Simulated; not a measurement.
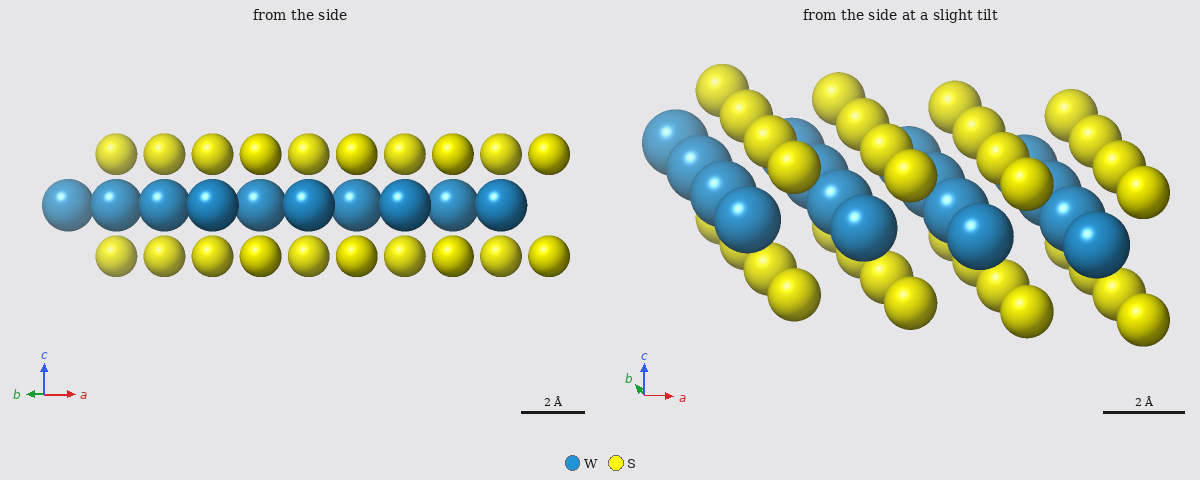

A spheres-only picture of a periodic sheet, seen from the side and from the side at a slight tilt. The surface normal points up in side views; the vacuum is left out. 4×4 cells are drawn in the plane, with atoms at the edges repeated.

The cell holds 1 W, 2 S.

Question: Which species face the vacuum on either side?

Answer: The top face ends in S, the bottom face in S. The two faces are alike.

Question: How far does the slab extend along the normal?

Answer: About 3.2 Å from the lowest to the highest atom.

Question: How are the atomic planes stacked?

Answer: Three planes: S / W / S.

It goes back to a structure listed in the Materials Project. The cell was then strained or its atoms displaced on purpose. The program was used for an electronic-structure calculation on it.

The PBEsol single point behind this (3 atoms in its input) took 4 s on one thread of Intel Xeon 6975P-C (Granite Rapids), with a peak memory of 0.43 GiB. The host was shared, so the time is rough. The program was a development build.
